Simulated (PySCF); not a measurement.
**[CH3]+ (SMILES [CH3+]) at 6 levels**

Wanted: a comparison of 6 runs (PBE0/6-31G, SVWN5/6-31G, r2SCAN/6-31G, CCSDTQ/6-31G, QCISD(T)/6-31G, UCCSD(T)/6-31G) of [CH3]+. Input form: a Python script.

The results are computed with PySCF 2.14.0.

4 further runs of the same task are left out: 4 set aside as unsound or not needed.

**1. The structure to begin with**

[CH3]+: 4 atoms, total charge +1, spin state singlet. As SMILES, `[CH3+]`. The C1–H2 distance was set to 1.324 Å, away from the relaxed value.

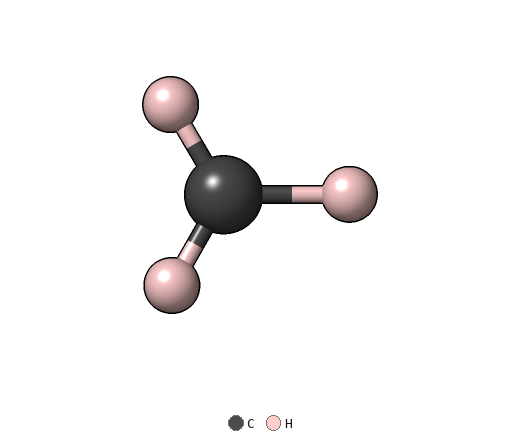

The structure, seen from a chosen angle (carbon dark grey, hydrogen pink).

**2. The energy at PBE0/6-31G (run 1)**

job.py

```python
from pyscf import gto, dft

mol = gto.Mole()
mol.atom = '''
C     -0.101843    -0.229356    -0.333478
H      0.513911     1.141640     1.667060
H     -1.995500    -0.034752    -1.182475
H      1.275522    -1.563106    -1.151503
'''
mol.verbose = 3
mol.basis = '6-31g'
mol.unit = 'bohr'
mol.max_memory = 1860
mol.charge = 1
mol.build()

calc0 = dft.RKS(mol)
calc0.xc = 'pbe0'
calc0.conv_tol = 1e-10
calc0.grids.level = 5
calc0.kernel()
if not calc0.converged:
    calc0 = calc0.newton().run(calc0.mo_coeff, calc0.mo_occ)

e_tot = calc0.e_tot
print('Final energy', e_tot)
```

Command:

```sh
OMP_NUM_THREADS=1 python job.py
```

Standard output:

```text
converged SCF energy = -39.388563334255
Final energy -39.388563334255
```

Run time: 1.4 s. Hardware: 1 thread of Arm Neoverse V1, shared host; peak memory 0.16 GiB.

**3. A single-point energy at SVWN5/6-31G (run 2)**

calc.py

```python
from pyscf import gto, dft

mol = gto.Mole()
mol.atom = '''
C     -0.101843    -0.229356    -0.333478
H      0.513911     1.141640     1.667060
H     -1.995500    -0.034752    -1.182475
H      1.275522    -1.563106    -1.151503
'''
mol.spin = 0
mol.charge = 1
mol.basis = '6-31g'
mol.verbose = 4
mol.unit = 'bohr'
mol.max_memory = 1860
mol.build()

myscf = dft.RKS(mol)
myscf.xc = 'svwn'
myscf.grids.level = 5
myscf.conv_tol = 1e-10
myscf.kernel()
if not myscf.converged:
    myscf = myscf.newton().run(myscf.mo_coeff, myscf.mo_occ)

e_tot = myscf.e_tot
print('E = %.10f Eh' % e_tot)
```

Command:

```sh
OMP_NUM_THREADS=1 python calc.py
```

Standard output:

```text
PySCF version 2.14.0

[INPUT] num. atoms = 4
[INPUT] num. electrons = 8
[INPUT] charge = 1
[INPUT] spin (= nelec alpha-beta = 2S) = 0
[INPUT] symmetry False subgroup None
[INPUT] Mole.unit = bohr
[INPUT] Symbol           X                Y                Z      unit          X                Y                Z       unit  Magmom
[INPUT]  1 C     -0.053892994692  -0.121369968388  -0.176468957943 AA   -0.101843000000  -0.229356000000  -0.333478000000 Bohr   0.0
[INPUT]  2 H      0.271949989641   0.604129871075   0.882170161236 AA    0.513911000000   1.141640000000   1.667060000000 Bohr   0.0
[INPUT]  3 H     -1.055973124391  -0.018389966434  -0.625738822483 AA   -1.995500000000  -0.034752000000  -1.182475000000 Bohr   0.0
[INPUT]  4 H      0.674977174427  -0.827160073452  -0.609349145906 AA    1.275522000000  -1.563106000000  -1.151503000000 Bohr   0.0

nuclear repulsion = 8.93463344942548
number of shells = 11
number of NR pGTOs = 34
number of NR cGTOs = 15
basis = 6-31g
ecp = {}

******** <class 'pyscf.dft.rks.RKS'> ********
method = RKS
initial guess = minao
damping factor = 0
level_shift factor = 0
DIIS = <class 'pyscf.scf.diis.CDIIS'>
diis_start_cycle = 1
diis_space = 8
diis_damp = 0
SCF conv_tol = 1e-10
SCF conv_tol_grad = None
SCF max_cycles = 50
direct_scf = True
direct_scf_tol = 1e-13
XC library pyscf.dft.libxc version 7.0.0
    S. Lehtola, C. Steigemann, M. J.T. Oliveira, and M. A.L. Marques.,  SoftwareX 7, 1–5 (2018)
XC functionals = svwn
    P. A. M. Dirac.,  Math. Proc. Cambridge Philos. Soc. 26, 376 (1930)
    F. Bloch.,  Z. Phys. 57, 545 (1929)
    S. H. Vosko, L. Wilk, and M. Nusair.,  Can. J. Phys. 58, 1200 (1980)
radial grids:
    Treutler-Ahlrichs [JCP 102, 346 (1995); DOI:10.1063/1.469408] (M4) radial grids

becke partition: Becke, JCP 88, 2547 (1988); DOI:10.1063/1.454033
pruning grids: <function nwchem_prune>
grids dens level: 5
symmetrized grids: False
atomic radii adjust function: <function treutler_atomic_radii_adjust>
small_rho_cutoff = 0
Set gradient conv threshold to 1e-05
Initial guess from minao.
tot grids = 113600
init E= -39.1650808901705
  HOMO = -0.375588138844381  LUMO = -0.201382439938591  gap/eV = 4.74038
cycle= 1 E= -39.0182744553839  delta_E= 0.147  |g|= 0.206  |ddm|= 1.38
  HOMO = -0.737488531596788  LUMO = -0.595696183392855  gap/eV = 3.85837
cycle= 2 E= -39.0139670961555  delta_E= 0.00431  |g|= 0.252  |ddm|= 0.432
  HOMO = -0.695699424059594  LUMO = -0.538500430463915  gap/eV = 4.27760
cycle= 3 E= -39.0328176870973  delta_E= -0.0189  |g|= 0.00697  |ddm|= 0.206
  HOMO = -0.690518082077028  LUMO = -0.5359952695813  gap/eV = 4.20478
cycle= 4 E= -39.0328368851042  delta_E= -1.92e-05  |g|= 0.00287  |ddm|= 0.0135
  HOMO = -0.690609400069906  LUMO = -0.535617155826968  gap/eV = 4.21755
cycle= 5 E= -39.0328406800937  delta_E= -3.79e-06  |g|= 0.000128  |ddm|= 0.004
  HOMO = -0.690607339093352  LUMO = -0.535609351404126  gap/eV = 4.21771
cycle= 6 E= -39.0328406856396  delta_E= -5.55e-09  |g|= 4.9e-06  |ddm|= 0.00016
  HOMO = -0.690608046736884  LUMO = -0.535610066871259  gap/eV = 4.21771
cycle= 7 E= -39.0328406856479  delta_E= -8.28e-12  |g|= 3.76e-07  |ddm|= 5.9e-06
  HOMO = -0.690608076074146  LUMO = -0.535610181642439  gap/eV = 4.21771
Extra cycle  E= -39.0328406856479  delta_E= -1.42e-14  |g|= 3.09e-07  |ddm|= 7.6e-07
converged SCF energy = -39.0328406856479
E = -39.0328406856 Eh
```

Wall time 1.2 s (1 thread of Arm Neoverse V1, shared host); peak memory 0.13 GiB.

Runs 3 to 4 aren't shown in full; the table further down has their settings and results.

**4. The energy at QCISD(T)/6-31G (run 5)**

input.py

```python
from pyscf import gto, cc

molecule = gto.M(
    atom='''
C     -0.053893    -0.121370    -0.176469
H      0.271950     0.604130     0.882170
H     -1.055973    -0.018390    -0.625739
H      0.674977    -0.827160    -0.609349
''',
    max_memory=1860,
    basis='6-31g',
    verbose=3,
    charge=1,
)

mf = molecule.RHF()
mf.conv_tol = 1e-10
mf.kernel()
if not mf.converged:
    mf = mf.newton().run(mf.mo_coeff, mf.mo_occ)

mycc = cc.QCISD(mf, frozen=1)
mycc.kernel()
e_t = mycc.qcisd_t()
e_final = mycc.e_tot + e_t
print('E = %.10f Eh' % e_final)
```

Command:

```sh
OMP_NUM_THREADS=1 python input.py
```

Standard output:

```text
converged SCF energy = -39.1871859374955
E(QCISD) = -39.27729244281981  E_corr = -0.09010650532434762
QCISD(T) correction = -0.00104581614851071
E = -39.2783382590 Eh
```

Run time: 0.82 s. Hardware: 1 thread of Arm Neoverse V1, shared host; peak memory 0.12 GiB.

**5. A single-point energy at UCCSD(T)/6-31G (run 6)**

geometry.xyz

```xyz
4
CH3
C     -0.053893    -0.121370    -0.176469
H      0.271950     0.604130     0.882170
H     -1.055973    -0.018390    -0.625739
H      0.674977    -0.827160    -0.609349
```

calc.py

```python
from pyscf import gto, cc

molecule = gto.Mole()
molecule.atom = 'geometry.xyz'
molecule.charge = 1
molecule.basis = '6-31g'
molecule.max_memory = 1860
molecule.verbose = 3
molecule.build()

mf = molecule.UHF()
mf.conv_tol = 1e-10
mf.kernel()
if not mf.converged:
    mf = mf.newton().run(mf.mo_coeff, mf.mo_occ)
for _ in range(3):
    mo, _, stable, _ = mf.stability(return_status=True)
    if stable:
        break
    mf.kernel(mf.make_rdm1(mo, mf.mo_occ))

mycc = cc.CCSD(mf, frozen=1)
mycc.kernel()
e_t = mycc.ccsd_t()
energy = mycc.e_tot + e_t
print('Final energy', energy)
```

Command:

```sh
OMP_NUM_THREADS=1 python calc.py
```

Standard output:

```text
converged SCF energy = -39.1871859374955  <S^2> = 1.7053026e-13  2S+1 = 1
<class 'pyscf.scf.uhf.UHF'> wavefunction is stable in the internal stability analysis
E(UCCSD) = -39.27730154284272  E_corr = -0.09011560534726179
UCCSD(T) correction = -0.00104413421667893
Final energy -39.2783456770594
```

It took 0.88 s on 1 thread of Arm Neoverse V1, shared host; peak memory 0.12 GiB.

**6. All runs side by side**

```
run           level  integration grid  frozen core orbitals  energy (Eh)  HOMO energy (eV)  LUMO energy (eV)  HOMO–LUMO gap (eV)  wall time
  1      PBE0/6-31G                 5                     –   -39.388563            -20.38            -12.74                7.64      1.4 s
  2     SVWN5/6-31G                 5                     –   -39.032841            -18.79            -14.57                4.22      1.2 s
  3    r2SCAN/6-31G                 5                     –   -39.410306            -19.25            -13.71                5.54      1.9 s
  4    CCSDTQ/6-31G                 –                     1   -39.278719            -23.98             -7.47               16.51       21 s
  5  QCISD(T)/6-31G                 –                     1   -39.278338            -23.98             -7.47               16.51     0.82 s
  6  UCCSD(T)/6-31G                 –                     1   -39.278346            -23.98             -7.47               16.51     0.88 s
```

**7. Outcome**

| quantity | value |
| --- | --- |
| run 6: total energy | -39.27835 Eh |
| run 6: HOMO energy (Hartree–Fock orbitals) | -23.98 eV |
| run 6: LUMO energy (Hartree–Fock orbitals) | -7.47 eV |
| run 6: HOMO–LUMO gap (Hartree–Fock orbitals) | 16.51 eV |
| run 6: correlation energy (1 core orbital frozen) | -91.2 mEh |
| run 6: (T) correction | -1.04 mEh |
| run 6: T1 diagnostic | 0.006 |

Over runs 1, 2, 3 the HOMO–LUMO gap runs from 4.22 eV (SVWN5/6-31G) to 7.64 eV (PBE0/6-31G). Totals of different functionals can't be ranked against each other. All runs together took 27 s, the longest 21 s.
